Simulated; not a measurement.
# Run report: MgSe, geometry relaxation

The run: geometry relaxation of MgSe (F-43m, 2 atoms in the cell). Method and program: DFT, PBEsol, PAW with the program's default frozen-core files, scalar-relativistic, no spin polarisation.

The structure derives from a Materials Project entry. It belongs to a series of runs on one base structure; here: cell and atoms relaxed, PAW files. Figures and captions count atoms from 1; the log counts them from 0 in places.

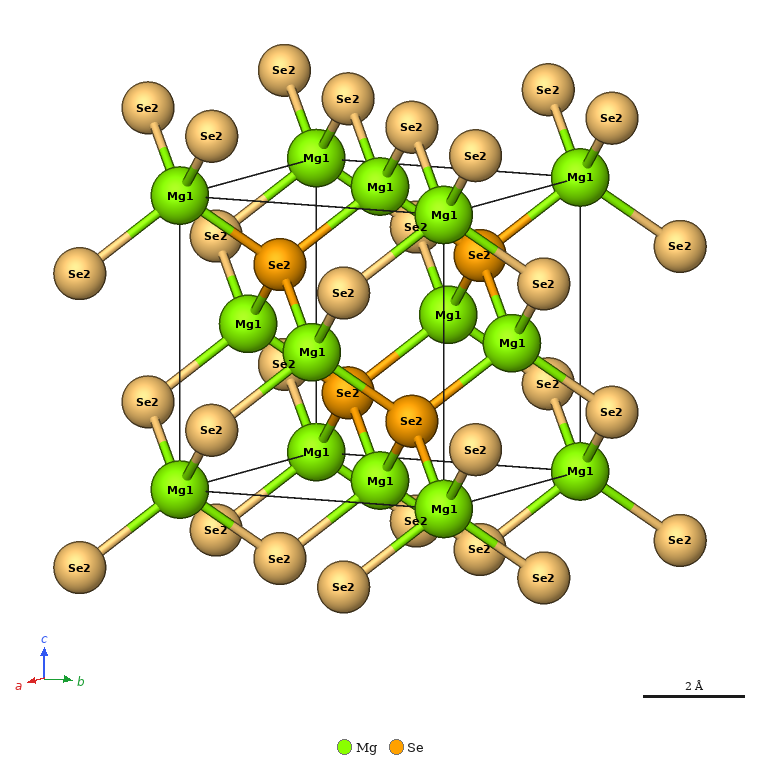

**Figure 1.** The structure as given in the input (ball-and-stick view of the cell 4 times as large as that of the calculation, set on its symmetry axes, seen slightly off an axis; neighbours outside the cell are drawn fainter; atoms are numbered from 1 in the order of the input). An atom can appear more than once, as a periodic image.

### Input
```yaml
crystal:
  lattice:
    - [0.0, 2.9689276942, 2.9689276942]
    - [2.9689276942, 0.0, 2.9689276942]
    - [2.9689276942, 2.9689276942, 0.0]
  atoms:
    - { symbol: Mg, position: [0.0, 0.0, 0.0] }
    - { symbol: Se, position: [0.75, 0.75, 0.75] }
kpoints:
  mp_grid: { grid: [9, 9, 9] }
scf:
  occupations: { method: fermi_dirac, width: 0.02 }
hamiltonian:
  xc: pbesol
  pseudopotentials: { kind: paw }
output:
  forces: true
  stress: true
  write_density: true
  write_potential: true
  elf: true
  volumetric_format: npy
relax:
  f_tol: 0.005
  max_steps: 50
  cell: {}
```

Hardware: 1 thread of Arm Neoverse V1, 112 GiB of memory available, shared host.

Command:
```bash
dft run input.yaml --threads 1 --pin off --max-ram 2048MiB --backend cpu --events-out ev --progress --plain --runs-dir out
```

### Log
```
Engine: dft, aarch64-unknown-linux-gnu
Pseudopotentials: kind: paw
Pseudopotential: Mg, paw, valence charge 10, recommended cutoff 420 eV (normal), Mg.paw
Pseudopotential: Se, paw, valence charge 16, recommended cutoff 420 eV (normal), Se.paw
Functional definition: PBEsol
  exchange = pbesol_x
  correlation = pbesol_c
Crystal: 2 atoms, lattice volume = 52.339 Å³
Basis set: ecut = 420 eV, 965 PW (Γ), exchange–correlation on 60×60×60 points (8 copies of the dense FFT grid, shifted against one another)
Bands: 17, of which v1, the nominal top of the filled ones, is band 13 counted from 1 (12 counted from 0)
Symmetry: 24 space group operations
Space group: F-43m (ITA 216), of the structure as read, at distance tolerance 3.7e-5 Å
k-points: 35 of 729 (time reversal used)
Non-local potential: Mg, projectors of the file, l = 0: 3, l = 1: 2, l = 2: 1
Non-local potential: Se, projectors of the file, l = 0: 2, l = 1: 2, l = 2: 3, l = 3: 1
PAW form: soft (Blöchl's): semilocal exchange-correlation on the pseudo side does not see the compensation charge
PAW frozen core: Mg, regenerated for the run's functional, and the local potential with it (the file was generated under x = pbe(κ = 0.804, μ = 0.2195149727645171), c = pbe(β = 0.06672455060314922))
PAW frozen core: Se, regenerated for the run's functional, and the local potential with it (the file was generated under x = pbe(κ = 0.804, μ = 0.2195149727645171), c = pbe(β = 0.06672455060314922))
PAW one-centre angular grid: Mg, 110 points (default); XC on 64 Gauss nodes
PAW one-centre angular grid: Se, 590 points (default); XC on 64 Gauss nodes
Initial density: superposition of atomic densities (neutral atoms: chi_scale 0, normalization atom), corrected by the library's trained network
Initial wavefunctions: pseudopotential atomic-orbital guess
Functional: x = pbesol(κ = 0.804, μ = 0.12345679012345678), c = pbesol(β = 0.046)
SCF iter   1: F=—  HF=-7338.685027 eV  |F-HF|=—  |Δ(HF+E_count)|=         —  Δρ=2.08e-3  dr2=3.34e-3  ethr=1.77e-3  ⟨swp⟩=6.0  Hψ=2930  notcnv=0
preconditioner: auto → none  [insulator: Δε(μ)=2.502 eV  Ē_g=10.589 eV  σ=0.020 eV  W_gap=1.00  n_scr=14 (ndim 8)  ℏωp=14.5 eV  f_vac=0.119  D(μ)=0.00/eV (n_scr^D=0)  ε∞_Penn≈2.9]
SCF iter   2: F=—  HF=-7338.683751 eV  |F-HF|=—  |Δ(HF+E_count)|=   1.28e-3  Δρ=9.12e-4  dr2=2.63e-4  ethr=1.29e-5  ⟨swp⟩=2.0  Hψ=1154  notcnv=0
SCF iter   3: F=—  HF=-7338.683747 eV  |F-HF|=—  |Δ(HF+E_count)|=   4.30e-6  Δρ=2.62e-4  dr2=2.47e-5  ethr=1.01e-6  ⟨swp⟩=2.0  Hψ=910  notcnv=0
SCF iter   4: F=—  HF=-7338.683750 eV  |F-HF|=—  |Δ(HF+E_count)|=   3.68e-6  Δρ=7.11e-5  dr2=1.33e-6  ethr=9.52e-8  ⟨swp⟩=2.0  Hψ=716  notcnv=0
iter 5 did not close the SCF: its close was put off for the readings that it lacked (scf_convergence_deferred on its scf_iter line)
SCF iter   5: F=-7338.683751 eV  HF=-7338.683751 eV  |F-HF|=4.61e-8  |Δ(HF+E_count)|=   6.67e-7  Δρ=8.52e-6  dr2=4.31e-8  ethr=5.11e-9  ⟨swp⟩=2.8  Hψ=961  notcnv=0
SCF iter   6: F=-7338.683751 eV  HF=-7338.683751 eV  |F-HF|=1.15e-9  |Δ(HF+E_count)|=   2.14e-8  Δρ=2.08e-6  dr2=1.17e-9  ethr=1.66e-10  ⟨swp⟩=5.0  Hψ=3552  notcnv=0
SCF 1 converged in 6 iterations: F = -7338.683751 eV  dr2 = 1.17e-9
  greatest PAW one-centre occupation: 1.000 electrons in one spin orbital (limit 2), on the Mg atom at site 0 (counted from 0), in its partial waves of l = 0
relax step   1: F+E_penalty+E_count = -7338.68375109 eV  Δ(F+E_penalty+E_count) = +0.000e0 eV  max|allowed force component| = 1.145e-16 eV/Å  Δτ_max = 0.0000 Å  P = -0.019 GPa  Ω = 52.339 Å³  (6 SCF iters, dr2 threshold 1.00e-7 eV, accepted)
Initial density: handed on by an earlier stage of this run
Initial wavefunctions: pseudopotential atomic-orbital guess (no wavefunctions were taken with the density)
iter 1 solved again at ethr=2.40e-7 eV; its pass at ethr=3.10e-3 eV (dr2=6.25e-5 eV) is discarded
SCF iter   1: F=—  HF=-7338.683752 eV  |F-HF|=—  |Δ(HF+E_count)|=         —  Δρ=2.91e-6  dr2=1.86e-9  ethr=2.40e-7  ⟨swp⟩=3.0  Hψ=4363  notcnv=0
eigensolver tolerance schedule: the retry pair's looser diagonalisation over-reported the residual by 33510.73 of it (diagonalisation noise at an unbounded share of the residual, at the tolerance the schedule requests for it); recorded, not acted on — ethr = c·dr2/N_el stays at c = 1.0e-1
preconditioner: auto → none  [insulator: Δε(μ)=2.517 eV  Ē_g=10.607 eV  σ=0.020 eV  W_gap=1.00  n_scr=14 (ndim 8)  ℏωp=14.5 eV  f_vac=0.106  D(μ)=0.00/eV (n_scr^D=0)  ε∞_Penn≈2.9]
SCF iter   2: F=—  HF=-7338.683751 eV  |F-HF|=—  |Δ(HF+E_count)|=   9.87e-7  Δρ=1.30e-6  dr2=6.68e-10  ethr=7.17e-12  ⟨swp⟩=3.3  Hψ=1502  notcnv=0
SCF iter   3: F=—  HF=-7338.683751 eV  |F-HF|=—  |Δ(HF+E_count)|=  2.27e-11  Δρ=6.19e-7  dr2=1.06e-10  ethr=2.57e-12  ⟨swp⟩=2.2  Hψ=876  notcnv=0
SCF iter   4: F=-7338.683751 eV  HF=-7338.683751 eV  |F-HF|=0.00e0  |Δ(HF+E_count)|=  1.74e-10  Δρ=1.42e-7  dr2=6.99e-12  ethr=1.00e-12  ⟨swp⟩=4.0  Hψ=2926  notcnv=0
SCF 2 converged in 4 iterations: F = -7338.683751 eV  dr2 = 6.99e-12
relax step   2: F+E_penalty+E_count = -7338.68375109 eV  Δ(F+E_penalty+E_count) = -2.710e-10 eV  max|allowed force component| = 1.133e-16 eV/Å  Δτ_max = 0.0000 Å  P = -0.019 GPa  Ω = 52.339 Å³  stress off target by 1.95e-2 GPa  SCF on the basis re-selected at this cell (its energy is not comparable with the rows above)  (4 SCF iters)
```

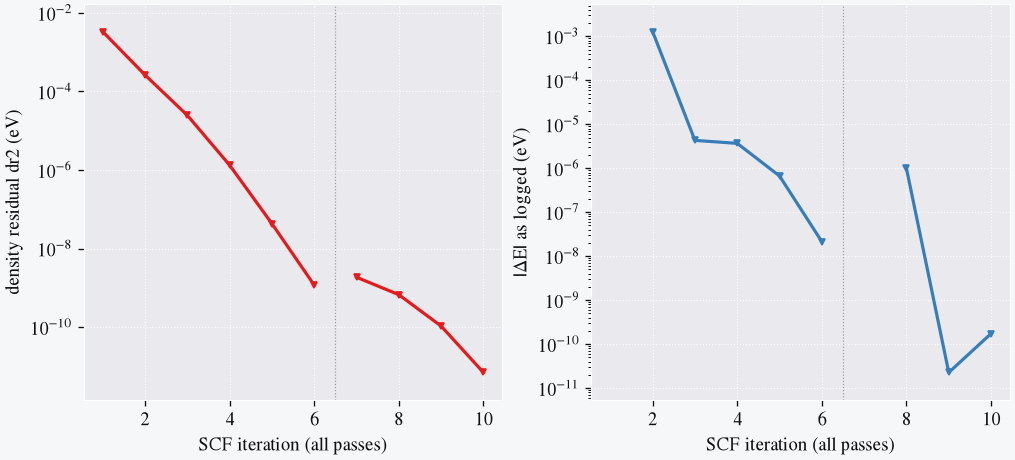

**Figure 2.** Convergence of the self-consistent field: density residual dr2 and size of the energy change against the SCF iteration. The dotted lines part the SCF passes of the relaxation: geometry steps, rejected trials and re-solves on a re-selected basis. The passes take 6 and 4 iterations.

```
basis re-selected at this cell: Δ(F+E_penalty+E_count) = -2.710e-10 eV, ΔP = +0.000 GPa vs the last step (what re-selecting the basis moved, of the pressure what is left beyond the Pulay correction that the steps carried, after the strain that the cell walked since its last selection, with what the two solves' SCF thresholds leave and, on support functions, any second-order correction that the steps lacked; it is no measure of the basis error at this ecutwfc). This SCF's stress stands 1.95e-2 GPa from its target on what of the cell is left free (relax.cell.stress_tol is 5.00e-2 GPa) and its largest allowed force component is 1.13e-16 eV/Å (relax.f_tol is 5.00e-3 eV/Å): within both
SCF converged after 4 iterations
Free energy (F): -7338.683751 eV
Harris-Foulkes:  -7338.683751 eV  (|F-HF|=0.00e0)
Internal energy: -7338.683751 eV  (E = F + TS)
E sigma→0 (E₀):  -7338.683751 eV
Fermi energy:    5.390390 eV
--- Per-component energies (eV) ---
  E_band       = -773.229323
  E_kinetic    = 195.709498
  E_local      = -4405.576366  (includes V_loc(G=0)·N_el)
  E_nonlocal   = -497.530007
  E_hartree    = 1939.106864
  E_xc         = -132.702538
  E_vxc        = -136.215556  (∫ρ·V_xc dr)
  E_paw        = -2148.496009  (= ΣΔE_a)
  E_vpaw       = 192.169785  (= ΣTr[D̂ρ^β])
  E_aug_tail   = -0.000578  (compensation charges beyond the density's cutoff)
  E_ewald      = -2290.261928
  E_core_change = 1.067313  (= ΣΔE_core)
  E_smearing   = -0.000000  (= −TS)
  E_closure    = 0.000000  (closes the sum)
  Σ components = -7338.683751   (vs F -7338.683751, Δ=0.00e0)
--- Forces (eV/Å), atoms counted from 1 ---
  atom   1  Mg    -0.00000000     0.00000000    -0.00000000
  atom   2  Se     0.00000000    -0.00000000    -0.00000000
  max |Σ_I F_I| component: 1.80e-16 eV/Å
--- Stress (GPa, compression-positive) ---
       -0.019456      -0.000000       0.000000
        0.000000      -0.019456       0.000000
       -0.000000       0.000000      -0.019456
  P = ⅓ Tr σ = -0.0195 GPa (-0.195 kbar)
--- Band table (eV; the first three rows and the last of 35) ---
  k-point 0: bands = ["-69.8677", "-41.4656", "-41.4656", "-41.4656", "-41.4611", "-41.4611", "-36.8099", "-36.8099", "-36.8099", "-7.5306", "4.1143", "4.1143", "4.1143", "6.6318", "11.1955", "11.1955", "11.1955"]
  k-point 1: bands = ["-69.8677", "-41.4656", "-41.4656", "-41.4656", "-41.4611", "-41.4611", "-36.8101", "-36.8099", "-36.8099", "-7.4715", "3.4537", "4.0655", "4.0655", "7.2678", "11.0421", "11.3409", "11.3409"]
  k-point 2: bands = ["-69.8677", "-41.4656", "-41.4656", "-41.4655", "-41.4611", "-41.4611", "-36.8106", "-36.8100", "-36.8100", "-7.3143", "2.3618", "3.9494", "3.9494", "8.0898", "11.0906", "11.4789", "11.4789"]
  k-point 34: bands = ["-69.8677", "-41.4654", "-41.4653", "-41.4652", "-41.4611", "-41.4610", "-36.8115", "-36.8108", "-36.8106", "-6.7857", "1.5590", "2.2345", "2.8271", "9.1590", "10.9395", "11.2659", "12.5600"]
--- Relaxed structure (1 steps of the walk, 1 accepted, 1 SCFs on fresh bases) ---
  F+E_penalty+E_count = -7338.68375109 eV   max|allowed force component| = 1.133e-16 eV/Å   (the final SCF, on the basis selected at the relaxed cell)
  cell:  # Å, volume = 52.3394 Å³
    - [0.0, 2.9689276942, 2.9689276942]
    - [2.9689276942, 0.0, 2.9689276942]
    - [2.9689276942, 2.9689276942, 0.0]
  atoms:
    - { symbol: Mg, position: [0.0, 0.0, 0.0] }
    - { symbol: Se, position: [0.7500000000000001, 0.7500000000000001, 0.7500000000000001] }
```

### File v_z.tsv
```
# z_ang	v_es[eV]	v_tot[eV]
# format = dft-planar-average/11
# xc	pbesol
# density_cutoff_ev	1680
# datasets	Mg=:simpson_from_first_knot:soft:shift=-930636	Se=:simpson_from_first_knot:soft:shift=-935943
# lattice	0.000000000	2.968927694	2.968927694
# lattice	2.968927694	0.000000000	2.968927694
# lattice	2.968927694	2.968927694	0.000000000
# sites	2
# site	12	0.000000000	0.000000000	0.000000000
# site	34	4.453391541	4.453391541	4.453391541
0.000000	-1.598108e0	-1.100024e1
0.139957	-5.905782e-1	-9.538965e0
0.279913	6.589848e-1	-7.776525e0
0.419870	2.070839e0	-5.807291e0
0.559826	3.531672e0	-3.787059e0
0.699783	4.861614e0	-1.937399e0
0.839740	5.939392e0	-4.563563e-1
0.979696	6.751706e0	5.641166e-1
1.119653	7.366971e0	1.261182e0
1.259609	7.851631e0	1.783391e0
1.399566	8.214995e0	2.094762e0
1.539523	8.436590e0	2.161692e0
1.679479	8.496156e0	1.999669e0
1.819436	8.361126e0	1.575452e0
1.959392	7.938775e0	8.069901e-1
2.099349	7.171246e0	-3.506243e-1
2.239305	6.220557e0	-1.726260e0
2.379262	5.334100e0	-3.046060e0
2.519219	4.629814e0	-4.189646e0
2.659175	4.075657e0	-5.183018e0
2.799132	3.593598e0	-6.061270e0
2.939088	3.125416e0	-6.847051e0
3.079045	2.643354e0	-7.560319e0
3.219002	2.105905e0	-8.256124e0
3.358958	1.432931e0	-9.023670e0
3.498915	5.632212e-1	-9.915564e0
3.638871	-4.599324e-1	-1.088064e1
3.778828	-1.444722e0	-1.172369e1
3.918785	-2.096314e0	-1.215993e1
4.058741	-2.161223e0	-1.193850e1
```

### Trajectory as extended XYZ (Å, eV, eV/Å), 2 frames, from step=1 to step=2
```
2
Lattice="0.0000 2.9689 2.9689 2.9689 0.0000 2.9689 2.9689 2.9689 0.0000" Properties=species:S:1:pos:R:3:forces:R:3 step=1 energy=-7338.68375 pressure_GPa=-0.02
Mg    0.0000    0.0000    0.0000    0.0000   0.0000   0.0000
Se    4.4534    4.4534    4.4534    0.0000   0.0000   0.0000
2
Lattice="0.0000 2.9689 2.9689 2.9689 0.0000 2.9689 2.9689 2.9689 0.0000" Properties=species:S:1:pos:R:3:forces:R:3 step=2 energy=-7338.68375 pressure_GPa=-0.02
Mg    0.0000    0.0000    0.0000    0.0000   0.0000   0.0000
Se    4.4534    4.4534    4.4534    0.0000   0.0000   0.0000
```

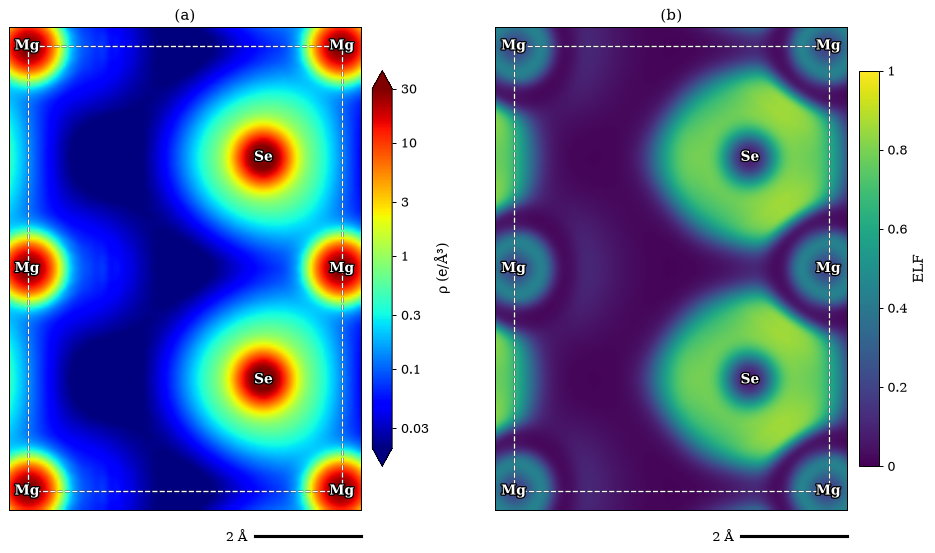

**Figure 3.** (a) valence pseudo-density; (b) ELF on the (101) plane of the conventional cell. Mg–Se (2.57 Å): ρ is about 0.34 e/Å³ halfway; the ELF is about 0.85 at the midpoint. Away from the nuclei the density in this plane falls to 0.01 e/Å³ at its lowest. Core electrons are frozen (PAW), so the fields are smoothed inside the atomic spheres.

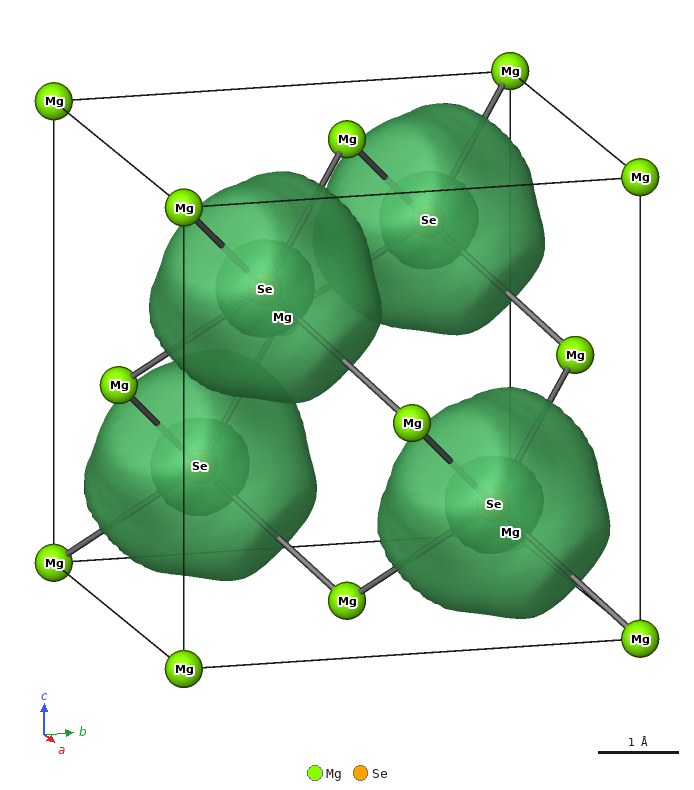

**Figure 4.** Isosurface of the electron localisation function at 0.7 (green), seen slightly off an axis. Core shells and regions of very low density are left out. Sticks mark near contacts. The outline is the cell set on symmetry axes. Profiles from the grid: Mg–Se (2.57 Å): the ELF is about 0.85 at the midpoint.

### Summary

```tsv
quantity	value
outcome	converged
space group (tolerance 0.01 Å)	F-43m (216)
electrons treated	26
free energy	−7338.6838 eV
Fermi energy	5.390 eV
gap on the k-point mesh	2.52 eV
pressure	−0.02 GPa
final volume	52.34 Å³
largest force (length of the vector) at the end	under 0.001 eV/Å
final cell	a = 4.199 Å, b = 4.199 Å, c = 4.199 Å, α = 60.00°, β = 60.00°, γ = 60.00°
wall time	7.5 s
peak memory	0.33 GiB
```
